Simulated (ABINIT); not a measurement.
## Beyond one shot: LiBr (Fm-3m)

Wanted: G0W0 and self-consistent gaps of LiBr (Fm-3m), with the cost of the cycles.

Method: PBE and many-body steps on it, plane waves, in ABINIT 10.8.3.

## Step 1: Set-up

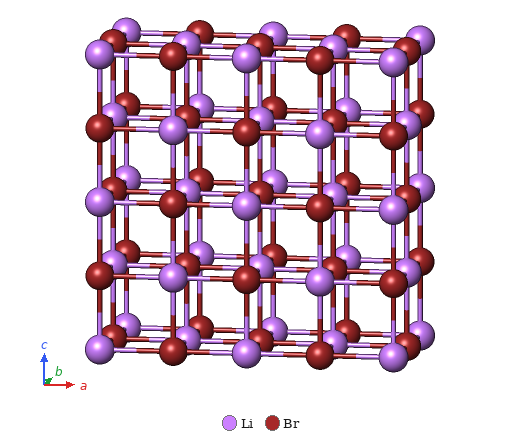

Start, viewed slightly off an axis; lithium purple, bromine red. 2×1×2 cells are drawn. This picture shows the conventional cell, with its axes. Some periodic images of atoms are drawn too.

The cell and positions come from the Crystallography Open Database and are kept as given unless a step says otherwise.

## Step 2: Empty states on the mesh, 4×4×4 mesh, 40 bands

This step: ABINIT 10.8.3; DFT, PBE, plane waves, norm-conserving pseudopotentials.

The sums over transitions need many empty states on a uniform mesh; this step solves for them.

Input file run.abi:

```
acell 3*1.0 Angstrom
rprim 
  0.000000000000 2.750650000000 2.750650000000
  2.750650000000 0.000000000000 2.750650000000
  2.750650000000 2.750650000000 0.000000000000
ntypat 2
znucl 3 35
natom 2
typat 1 2
xred 
  0.000000000000 0.000000000000 0.000000000000
  0.500000000000 0.500000000000 0.500000000000
pp_dirpath "pseudos"
pseudos "Li.upf, Br.upf"
ecut 33
ngkpt 4 4 4
nshiftk 1
shiftk 0 0 0
kptopt 1
chksymbreak 0
iscf -2
irdden 1
istwfk *1
nband 40
nbdbuf 4
tolwfr 1e-09
nstep 60
prtvol 0
indata_prefix "in"
outdata_prefix "out"
tmpdata_prefix "tmp"
```

Started as:

```sh
$ OMP_NUM_THREADS=1 mpirun -n 4 abinit run.abi > log
```

Numbers of over 12 decimals in the logs are rounded to 6 here.

What it wrote:

```text
.Version 10.8.3 of ABINIT. v10.8.2 released Aug 2026.

 Symmetries : space group Fm -3 m (#225); Bravais cF (face-center cubic)
[... echo of the input left out ...]
== DATASET  1 ==================================================================
-   mpi_nproc: 4, omp_nthreads: 1 (-1 if OMP is not activated)

--- !DatasetInfo
iteration_state: {dtset: 1, }
dimensions: {natom: 2, nkpt: 8, mband: 40, nsppol: 1, nspinor: 1, nspden: 1, mpw: 2637, }
cutoff_energies: {ecut:  33.0, pawecutdg:  -1.0, }
[...]
1.25034    1.25034    1.25034    1.43374    1.43374    1.43374    1.48205    1.53480
   1.53480    1.70130    1.70130    1.70130    1.73116    1.73116    1.73116    1.73982
 prteigrs : prtvol=0 or 1, do not print more k-points.

== END DATASET(S) ==============================================================
================================================================================

 -outvars: echo values of variables after computation  --------
            nband          40
             nkpt           8
          spgroup         225
 [... the other variables as echoed above ...]

 Calculation completed.
```

Wall time 5.5 s (4 MPI ranks of Arm Neoverse V1, shared host); peak memory 0.31 GiB.

This step gave:

```yaml
gap: 4.938 eV
k_of_the_valence_top: 0, 0, 0
k_of_the_conduction_bottom: 0, 0, 0
least_direct_gap: 4.938 eV
k_points_computed: 8
lowest_point_of_the_top_converged_band_above_the_valence_top: 41.71 eV
```

On this mesh the gap is 4.938 eV.

The density comes from a self-consistent run that is not shown.

## Step 3: Screening, 4×4×4 mesh, 36 bands, screening to 108.8 eV

The RPA dielectric matrix is built and inverted for each q.

This step: RPA screening on PBE, plane waves, norm-conserving pseudopotentials.

Edit run.abi of step 2 so:

```diff
@@ -20,10 +20,11 @@
 chksymbreak 0
-iscf -2
-irdden 1
 istwfk *1
-nband 40
-nbdbuf 4
-tolwfr 1e-09
-nstep 60
-prtvol 0
+occopt 1
+irdwfk 1
+optdriver 3
+nband 36
+ecuteps 4
+inclvkb 2
+awtr 1
+symchi 1
 indata_prefix "in"
```

What it wrote:

```text
.Version 10.8.3 of ABINIT. v10.8.2 released Aug 2026.

 Symmetries : space group Fm -3 m (#225); Bravais cF (face-center cubic)
[... echo of the input left out ...]
== DATASET  1 ==================================================================
-   mpi_nproc: 4, omp_nthreads: 1 (-1 if OMP is not activated)

--- !DatasetInfo
iteration_state: {dtset: 1, }
dimensions: {natom: 2, nkpt: 8, mband: 36, nsppol: 1, nspinor: 1, nspden: 1, mpw: 2637, }
cutoff_energies: {ecut:  33.0, pawecutdg:  -1.0, }
electrons: {nelect:   1.00000000E+01, charge:   0.00000000E+00, occopt:   1.00000000E+00, tsmear:   1.00000000E-02, }

 SCREENING: Calculation of the susceptibility and dielectric matrices

 Based on a program developped by R.W. Godby, V. Olevano, G. Onida, and L. Reining.
 Incorporated in ABINIT by V. Olevano, G.-M. Rignanese, and M. Torrent.
.Using double precision arithmetic ; gwpc =  8

[... cell and pseudopotentials left out ...]
--------------------------------------------------------------------------------

 ==== K-mesh for the wavefunctions ====
 Number of points in the irreducible wedge :     8
[... list of points left out ...]
 Together with 48 symmetry operations and time-reversal symmetry
 yields    64 points in the full Brillouin Zone.

 ==== Q-mesh for the screening function ====
 Number of points in the irreducible wedge :     8
[... list of points left out ...]
 Together with 48 symmetry operations and time-reversal symmetry
 yields    64 points in the full Brillouin Zone.

 setmesh: FFT mesh size selected  =    25x   25x   25
          total number of points  =        15625

 vcoul_init : cutoff-mode = AUXILIARY_FUNCTION
 q-points for optical limit:   1
     1)      0.000010    0.000020    0.000030

- screening: taking advantage of time-reversal symmetry
- Maximum band index for partially occupied states nbvw = 5
- Remaining bands to be divided among processors   nbcw = 31
- Number of bands treated by each node ~7

 Number of electrons calculated from density =   10.0000; Expected =   10.0000
 average of density, n =  0.035601
 r_s =    1.8857
 omega_plasma =   18.2008 [eV]

 calculating chi0 at frequencies [eV] :
  1    0.000000E+00    0.000000E+00
  2    0.000000E+00    1.820075E+01

--------------------------------------------------------------------------------
  q-point number  1        q = ( 0.000000, 0.000000, 0.000000) [r.l.u.]
--------------------------------------------------------------------------------
[... chi0 elements left out ...]
 For q-point:  0.000010 0.000020 0.000030
  dielectric constant =   3.3374
  dielectric constant without local fields =   3.9480

  Average fulfillment of the sum rule on Im[epsilon] for q-point    1 :     63.00  [%]
[... wings left out ...]
  q-point number  2        q = ( 0.250000, 0.000000, 0.000000) [r.l.u.]
--------------------------------------------------------------------------------
[... chi0 elements left out ...]
  Average fulfillment of the sum rule on Im[epsilon] for q-point    2 :     81.53  [%]

 [... 6 further q-points ...]
```

Elapsed: 3.5 s, on 4 MPI ranks; peak memory 0.47 GiB.

This step gave:

```yaml
eps_infinity_with_local_fields_on_this_mesh_along_the_program_s_q_direction: 3.337
the_same_without_local_fields: 3.948
plasma_frequency: 18.20 eV
plane_waves_in_the_screening_matrix: 113
```

Local fields lower ε∞ by 15 %. On a Γ-centred mesh this coarse the value itself is usually too large, while a short band sum pulls it down.

## Step 4: G0W0

The self-energy is evaluated for the states that the input lists, and the levels follow from it, in one-shot runs by the linearised quasiparticle equation.

This step: G0W0 on PBE, plane waves, norm-conserving pseudopotentials.

Edit run.abi of step 3 so:

```diff
@@ -23,8 +23,15 @@
 irdwfk 1
-optdriver 3
+optdriver 4
 nband 36
+gwcalctyp 0
+ecutsigx 33
+symsigma 1
+nkptgw 1
+kptgw 
+  0.0000000000 0.0000000000 0.0000000000
+bdgw 
+  3 9
 ecuteps 4
-inclvkb 2
-awtr 1
-symchi 1
+irdscr 1
+ppmodel 1
 indata_prefix "in"
```

What it wrote:

```text
.Version 10.8.3 of ABINIT. v10.8.2 released Aug 2026.

 Symmetries : space group Fm -3 m (#225); Bravais cF (face-center cubic)
[... echo of the input left out ...]
== DATASET  1 ==================================================================
-   mpi_nproc: 4, omp_nthreads: 1 (-1 if OMP is not activated)

--- !DatasetInfo
iteration_state: {dtset: 1, }
dimensions: {natom: 2, nkpt: 8, mband: 36, nsppol: 1, nspinor: 1, nspden: 1, mpw: 2637, }
cutoff_energies: {ecut:  33.0, pawecutdg:  -1.0, }
electrons: {nelect:   1.00000000E+01, charge:   0.00000000E+00, occopt:   1.00000000E+00, tsmear:   1.00000000E-02, }

 SIGMA: Calculation of the GW corrections

 Based on a program developped by R.W. Godby, V. Olevano, G. Onida, and L. Reining.
 Incorporated in ABINIT by V. Olevano, G.-M. Rignanese, and M. Torrent.
.Using double precision arithmetic ; gwpc =  8

[... cell and pseudopotentials left out ...]
--------------------------------------------------------------------------------

 ==== K-mesh for the wavefunctions ====
 Number of points in the irreducible wedge :     8
[... list of points left out ...]
 Together with 48 symmetry operations and time-reversal symmetry
 yields    64 points in the full Brillouin Zone.

 ==== Q-mesh for screening function ====
 Number of points in the irreducible wedge :     8
[... list of points left out ...]
 Together with 48 symmetry operations and time-reversal symmetry
 yields    64 points in the full Brillouin Zone.

 vcoul_init : cutoff-mode = AUXILIARY_FUNCTION
 q-points for optical limit:   1
     1)      0.000010    0.000020    0.000030
 setmesh: FFT mesh size selected  =    40x   40x   40
          total number of points  =        64000

 Number of electrons calculated from density =   10.0000; Expected =   10.0000
 average of density, n =  0.035601
 r_s =    1.8857
 omega_plasma =   18.2008 [eV]

 === KS Band Gaps ===
  >>>> For spin  1
   Minimum direct gap =   4.9381 [eV], located at k-point      :   0.0000  0.0000  0.0000
   Fundamental gap    =   4.9381 [eV], Top of valence bands at :   0.0000  0.0000  0.0000
                                       Bottom of conduction at :   0.0000  0.0000  0.0000
 SIGMA fundamental parameters:
 PLASMON POLE MODEL  1
 number of plane-waves for SigmaX                 2637
 number of plane-waves for SigmaC and W            113
 number of plane-waves for wavefunctions          2637
 number of bands                                    36
 number of independent spin polarizations            1
 number of spinorial components                      1
 number of k-points in IBZ                           8
 number of q-points in IBZ                           8
 number of symmetry operations                      48
 number of k-points in BZ                           64
 number of q-points in BZ                           64
 number of frequencies for dSigma/dE                 9
 frequency step for dSigma/dE [eV]                0.25
 number of omega for Sigma on real axis              0
 max omega for Sigma on real axis  [eV]           0.00
 zcut for avoiding poles [eV]                     0.10

 EPSILON^-1 parameters (SCR file):
 dimension of the eps^-1 matrix on file            113
 dimension of the eps^-1 matrix used               113
 number of plane-waves for wavefunctions          2637
 number of bands                                    36
 number of q-points in IBZ                           8
 number of frequencies                               2
 number of real frequencies                          1
 number of imag frequencies                          1

 matrix elements of self-energy operator (all in [eV])

 Perturbative Calculation

--- !SelfEnergy_ee
iteration_state: {dtset: 1, }
kpoint     : [   0.000,    0.000,    0.000, ]
spin       : 1
KS_gap     :    4.938
QP_gap     :    6.868
Delta_QP_KS:    1.930
data: !SigmaeeData |
     Band     E0 <VxcDFT>   SigX SigC(E0)      Z dSigC/dE  Sig(E)    E-E0       E
        3   0.621 -13.199 -16.749   2.272   0.811  -0.233 -14.235  -1.036  -0.415
        4   0.621 -13.199 -16.749   2.272   0.811  -0.233 -14.235  -1.036  -0.415
        5   0.621 -13.199 -16.749   2.272   0.811  -0.233 -14.235  -1.036  -0.415
        6   5.559  -8.498  -4.276  -3.162   0.842  -0.187  -7.605   0.893   6.453
        7  11.140  -8.410  -3.721  -3.349   0.833  -0.201  -7.294   1.116  12.256
        8  11.140  -8.410  -3.721  -3.349   0.833  -0.201  -7.294   1.116  12.256
        9  11.140  -8.410  -3.721  -3.349   0.833  -0.201  -7.294   1.116  12.256

== END DATASET(S) ==============================================================
================================================================================

 -outvars: echo values of variables after computation  --------
           etotal      0.0000000000E+00
            nband          36
             nkpt           8
          spgroup         225
 [... the other variables as echoed above ...]

 Calculation completed.
```

The job ended after 2.4 s (4 MPI ranks; peak memory 0.14 GiB; 9.3 s of CPU time).

This step gave:

```yaml
g0w0_gap_on_the_points_computed: 6.868 eV
starting_gap_on_the_mesh: 4.938 eV
k_of_the_valence_top: 0, 0, 0
k_of_the_conduction_bottom: 0, 0, 0
z_at_the_valence_top: 0.811
z_at_the_conduction_bottom: 0.842
least_direct_g0w0_gap_on_the_computed_points: 6.868 eV
```

The gap on the mesh goes from 4.94 eV to 6.87 eV, a correction of +1.93 eV.

## Step 5: Self-consistent COHSEX, cycle 1

This step: self-consistent COHSEX on PBE, plane waves, norm-conserving pseudopotentials.

Edit run.abi of step 4 so:

```diff
@@ -25,13 +25,27 @@
 nband 36
-gwcalctyp 0
+gwcalctyp 27
 ecutsigx 33
-symsigma 1
-nkptgw 1
+symsigma 0
+nkptgw 8
 kptgw 
   0.0000000000 0.0000000000 0.0000000000
+  0.2500000000 0.0000000000 0.0000000000
+  0.5000000000 0.0000000000 0.0000000000
+  0.2500000000 0.2500000000 0.0000000000
+  0.5000000000 0.2500000000 0.0000000000
+  -0.2500000000 0.2500000000 0.0000000000
+  0.5000000000 0.5000000000 0.0000000000
+  -0.2500000000 0.5000000000 0.2500000000
 bdgw 
-  3 9
+  1 15
+  1 15
+  1 15
+  1 15
+  1 15
+  1 15
+  1 15
+  1 15
 ecuteps 4
 irdscr 1
-ppmodel 1
+rhoqpmix 0.3
 indata_prefix "in"
```

What it wrote:

```text
.Version 10.8.3 of ABINIT. v10.8.2 released Aug 2026.

 Symmetries : space group Fm -3 m (#225); Bravais cF (face-center cubic)
[... echo of the input left out ...]
== DATASET  1 ==================================================================
-   mpi_nproc: 4, omp_nthreads: 1 (-1 if OMP is not activated)

--- !DatasetInfo
iteration_state: {dtset: 1, }
dimensions: {natom: 2, nkpt: 8, mband: 36, nsppol: 1, nspinor: 1, nspden: 1, mpw: 2637, }
cutoff_energies: {ecut:  33.0, pawecutdg:  -1.0, }
electrons: {nelect:   1.00000000E+01, charge:   0.00000000E+00, occopt:   1.00000000E+00, tsmear:   1.00000000E-02, }

 SIGMA: Calculation of the GW corrections

 Based on a program developped by R.W. Godby, V. Olevano, G. Onida, and L. Reining.
 Incorporated in ABINIT by V. Olevano, G.-M. Rignanese, and M. Torrent.
.Using double precision arithmetic ; gwpc =  8

[... cell and pseudopotentials left out ...]
--------------------------------------------------------------------------------

 ==== K-mesh for the wavefunctions ====
 Number of points in the irreducible wedge :     8
[... list of points left out ...]
 Together with 48 symmetry operations and time-reversal symmetry
 yields    64 points in the full Brillouin Zone.

 ==== Q-mesh for screening function ====
 Number of points in the irreducible wedge :     8
[... list of points left out ...]
 Together with 48 symmetry operations and time-reversal symmetry
 yields    64 points in the full Brillouin Zone.

 vcoul_init : cutoff-mode = AUXILIARY_FUNCTION
 q-points for optical limit:   1
     1)      0.000010    0.000020    0.000030
 setmesh: FFT mesh size selected  =    40x   40x   40
          total number of points  =        64000

 Number of electrons calculated from density =   10.0000; Expected =   10.0000
[...]
QP_gap     :   10.802
Delta_QP_KS:    3.421
data: !SigmaeeData |
     Band     E_DFT   <VxcDFT>   E(N-1)  <Hhartree>   SigX  SigC[E(N-1)]    Z     dSigC/dE  Sig[E(N)]  DeltaE  E(N)_pert E(N)_diago
[...]
--- !SelfEnergy_ee
iteration_state: {dtset: 1, }
kpoint     : [  -0.250,    0.500,    0.250, ]
spin       : 1
KS_gap     :    9.153
QP_gap     :   12.709
Delta_QP_KS:    3.556
data: !SigmaeeData |
     Band     E_DFT   <VxcDFT>   E(N-1)  <Hhartree>   SigX  SigC[E(N-1)]    Z     dSigC/dE  Sig[E(N)]  DeltaE  E(N)_pert E(N)_diago
[...]
14    21.697    -8.167    21.697    29.864    -2.126    -5.453     1.000     0.000    -7.579     0.588    22.285    22.294
       15    21.697    -8.167    21.697    29.864    -2.126    -5.453     1.000     0.000    -7.579     0.588    22.285    22.295

 New Fermi energy :        5.072589E-02 Ha ,    1.380322E+00 eV
 New Exchange energy :    -4.050858E+00 Ha ,   -1.102295E+02 eV

 === QP Band Gaps ===
  >>>> For spin  1
   Minimum direct gap =   7.9725 [eV], located at k-point      :   0.0000  0.0000  0.0000
   Fundamental gap    =   7.9725 [eV], Top of valence bands at :   0.0000  0.0000  0.0000
                                       Bottom of conduction at :   0.0000  0.0000  0.0000

 writing QP data on file : out_QPS

 Convergence of QP corrections
 >>>>> For spin  1 <<<<<
.  kptgw no:  1; Maximum DeltaE = ( -10.004   0.000) for band index:  1
.  kptgw no:  2; Maximum DeltaE = ( -10.004   0.000) for band index:  1
.  kptgw no:  3; Maximum DeltaE = ( -10.005   0.000) for band index:  1
[...]
.  kptgw no:  7; Maximum DeltaE = ( -10.003   0.000) for band index:  1
.  kptgw no:  8; Maximum DeltaE = ( -10.004   0.000) for band index:  1

== END DATASET(S) ==============================================================
================================================================================

 -outvars: echo values of variables after computation  --------
           etotal      0.0000000000E+00
            nband          36
             nkpt           8
          spgroup         225
 [... the other variables as echoed above ...]

 Calculation completed.
```

Elapsed: 18 s, on 4 MPI ranks; peak memory 1 GiB; 73 s of CPU time.

Numbers from this step:

| Item | Value |
| --- | --- |
| quasiparticle gap on the mesh | 7.973 eV |
| gap of the density functional on the mesh | 4.938 eV |
| k of the valence top | 0, 0, 0 |
| k of the conduction bottom | 0, 0, 0 |
| Z at the valence top | 1 |
| Z at the conduction bottom | 1 |
| least direct quasiparticle gap on the computed points | 7.973 eV |

Against G0W0 in ABINIT (4×4×4 mesh, 36 bands, screening to 108.8 eV, Godby-Needs plasmon pole), the gap moves by +1.105 eV.

[end of part 1 of 4]

[Paths, hosts, dates, memory and timing lines, banners, echoed tables and standing remarks are left out of the program output.]

[Logs are printed without paths, hosts, clocks, repeated set-up lines and the standing remarks that a program may print on its own settings, such as how far it seeks lower states.]

[Runs of the session that timed out or met a known fault of the program may be left out.]

[Hosts, paths, dates, database ids (printed as entryN), source tags and the programs' standing remarks are cut or masked in the printed files.]

[G0W0 gaps are taken among the corrected bands and points alone; a level outside them can change the order at an edge.]

[Where the unnamed code stands beside ABINIT at settings called matched, ABINIT's density can come from a denser mesh and the files from another edition; pairs whose starting gaps differed by over 0.03 eV were left out, so agreement reads better than it is.]
